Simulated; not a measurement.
# Ionisation energy and size from Ni to Kr

Aim: how ionisation energy and size change along these elements, and how far this level of theory lands from NIST. Each species and its ion are run in their NIST ground configurations.

Method: Dirac Kohn-Sham, PBE, spin-unpolarised, spherical densities, finite nucleus; open shells fill j = l - 1/2 first. Code: a radial shooting solver on a logarithmic mesh, Libxc functionals.

## 1. The system

| Property | Result |
| --- | --- |
| species | Ni, Cu, Zn, Ga, Ge, As, Se, Br, Kr |
| runs | 18, each species and its next ion |

## 2. Ni, [Ar] 3d8 4s2

Input:

```text
Z 28
configuration [Ar] 3d8 4s2
relativity Dirac
functional pbe,pbe
spin unpolarised
j_filling energy
nucleus finite rms 3.7757 fm
c 137.035999084
```

## 3. Ni⁺, [Ar] 3d9

Input: that of step 2 with these lines changed.

```diff
@@ -1,3 +1,3 @@
 Z 28
-configuration [Ar] 3d8 4s2
+configuration [Ar] 3d9
 relativity Dirac
```

## 4. Cu, [Ar] 3d10 4s1

Input:

```text
Z 29
configuration [Ar] 3d10 4s1
relativity Dirac
functional pbe,pbe
spin unpolarised
j_filling energy
nucleus finite rms 3.8823 fm
c 137.035999084
```

## 5. Cu⁺, [Ar] 3d10

Input: that of step 4 with these lines changed.

```diff
@@ -1,3 +1,3 @@
 Z 29
-configuration [Ar] 3d10 4s1
+configuration [Ar] 3d10
 relativity Dirac
```

## 6. Zn, [Ar] 3d10 4s2

Input:

```text
Z 30
configuration [Ar] 3d10 4s2
relativity Dirac
functional pbe,pbe
spin unpolarised
j_filling energy
nucleus finite rms 3.9283 fm
c 137.035999084
```

## 7. Zn⁺, [Ar] 3d10 4s1

Input: that of step 6 with these lines changed.

```diff
@@ -1,3 +1,3 @@
 Z 30
-configuration [Ar] 3d10 4s2
+configuration [Ar] 3d10 4s1
 relativity Dirac
```

## 8. Ga, [Ar] 3d10 4s2 4p1

Input:

```text
Z 31
configuration [Ar] 3d10 4s2 4p1
relativity Dirac
functional pbe,pbe
spin unpolarised
j_filling energy
nucleus finite rms 3.9973 fm
c 137.035999084
```

## 9. Ga⁺, [Ar] 3d10 4s2

Input: that of step 8 with these lines changed.

```diff
@@ -1,3 +1,3 @@
 Z 31
-configuration [Ar] 3d10 4s2 4p1
+configuration [Ar] 3d10 4s2
 relativity Dirac
```

## 10. Ge, [Ar] 3d10 4s2 4p2

Input:

```text
Z 32
configuration [Ar] 3d10 4s2 4p2
relativity Dirac
functional pbe,pbe
spin unpolarised
j_filling energy
nucleus finite rms 4.0742 fm
c 137.035999084
```

## 11. Ge⁺, [Ar] 3d10 4s2 4p1

Input: that of step 10 with these lines changed.

```diff
@@ -1,3 +1,3 @@
 Z 32
-configuration [Ar] 3d10 4s2 4p2
+configuration [Ar] 3d10 4s2 4p1
 relativity Dirac
```

## 12. As, [Ar] 3d10 4s2 4p3

Input:

```text
Z 33
configuration [Ar] 3d10 4s2 4p3
relativity Dirac
functional pbe,pbe
spin unpolarised
j_filling energy
nucleus finite rms 4.0968 fm
c 137.035999084
```

## 13. As⁺, [Ar] 3d10 4s2 4p2

Input: that of step 12 with these lines changed.

```diff
@@ -1,3 +1,3 @@
 Z 33
-configuration [Ar] 3d10 4s2 4p3
+configuration [Ar] 3d10 4s2 4p2
 relativity Dirac
```

## 14. Se, [Ar] 3d10 4s2 4p4

Input:

```text
Z 34
configuration [Ar] 3d10 4s2 4p4
relativity Dirac
functional pbe,pbe
spin unpolarised
j_filling energy
nucleus finite rms 4.14 fm
c 137.035999084
```

## 15. Se⁺, [Ar] 3d10 4s2 4p3

Input: that of step 14 with these lines changed.

```diff
@@ -1,3 +1,3 @@
 Z 34
-configuration [Ar] 3d10 4s2 4p4
+configuration [Ar] 3d10 4s2 4p3
 relativity Dirac
```

## 16. Br, [Ar] 3d10 4s2 4p5

Input:

```text
Z 35
configuration [Ar] 3d10 4s2 4p5
relativity Dirac
functional pbe,pbe
spin unpolarised
j_filling energy
nucleus finite rms 4.1629 fm
c 137.035999084
```

## 17. Br⁺, [Ar] 3d10 4s2 4p4

Input: that of step 16 with these lines changed.

```diff
@@ -1,3 +1,3 @@
 Z 35
-configuration [Ar] 3d10 4s2 4p5
+configuration [Ar] 3d10 4s2 4p4
 relativity Dirac
```

## 18. Kr, [Kr]

Input:

```text
Z 36
configuration [Kr]
relativity Dirac
functional pbe,pbe
spin unpolarised
j_filling energy
nucleus finite rms 4.1884 fm
c 137.035999084
```

## 19. Kr⁺, [Ar] 3d10 4s2 4p5

Input: that of step 18 with these lines changed.

```diff
@@ -1,3 +1,3 @@
 Z 36
-configuration [Kr]
+configuration [Ar] 3d10 4s2 4p5
 relativity Dirac
```

**Question.** What will these runs give? Wanted: for each run, species; configuration; Δ-SCF; NIST; −ε(HOMO); its level; widest level; its <r>.

As calculated:

```
species      configuration  Δ-SCF (eV)      NIST (eV)  −ε(HOMO) (eV)  its level  widest level  its <r> (bohr)
     Ni       [Ar] 3d8 4s2       6.421   7.640 (exp.)          5.641      4s1/2         4s1/2            2.81
     Cu      [Ar] 3d10 4s1       8.149   7.726 (exp.)          4.610      4s1/2         4s1/2            2.94
     Zn      [Ar] 3d10 4s2       9.889   9.394 (exp.)          5.978      4s1/2         4s1/2            2.65
     Ga  [Ar] 3d10 4s2 4p1       5.767   5.999 (exp.)          2.622      4p1/2         4p1/2            3.39
     Ge  [Ar] 3d10 4s2 4p2       7.532   7.899 (exp.)          3.947      4p1/2         4p1/2            2.87
     As  [Ar] 3d10 4s2 4p3       8.979   9.789 (exp.)          5.047      4p3/2         4p3/2            2.58
     Se  [Ar] 3d10 4s2 4p4      10.657   9.752 (exp.)          6.346      4p3/2         4p3/2            2.32
     Br  [Ar] 3d10 4s2 4p5      12.346  11.814 (exp.)          7.675      4p3/2         4p3/2            2.12
     Kr               [Kr]      14.058  14.000 (exp.)          9.041      4p3/2         4p3/2            1.96
```

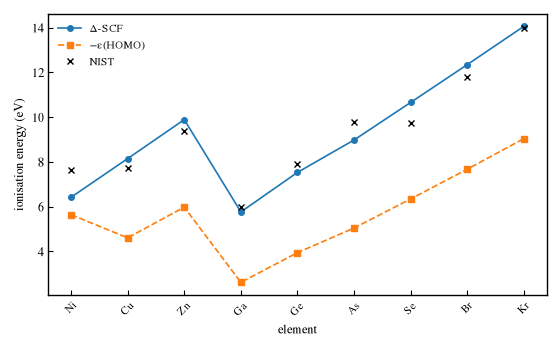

Computed and tabulated ionisation energies along the set.

In words: Reference values: NIST Atomic Spectra Database, measured. By these runs, which need not match the measured order, Kr holds its electron most tightly (14.058 eV) and Ga least (5.767 eV); the widest outer orbital is the 4p1/2 of Ga. The Δ-SCF values miss the measured or semi-empirical entries by -0.9 % in the signed mean; the largest miss is -16.0 % (Ni). Spin polarisation and multiplet splitting are left out, so open shells lie too high by an amount that depends on their filling.

**Sources of the measured values.**

From NIST Atomic Spectra Database: ionisation energy of Ni 7.63988 eV; ionisation energy of Cu 7.72638 eV; ionisation energy of Zn 9.3942 eV; ionisation energy of Ga 5.9993 eV; ionisation energy of Ge 7.89944 eV; ionisation energy of As 9.78855 eV; ionisation energy of Se 9.75237 eV; ionisation energy of Br 11.8138 eV.

Timing: 18 timed runs behind this took 0.09 to 0.11 s of wall time each (median 0.1 s), on one thread (processor not recorded).
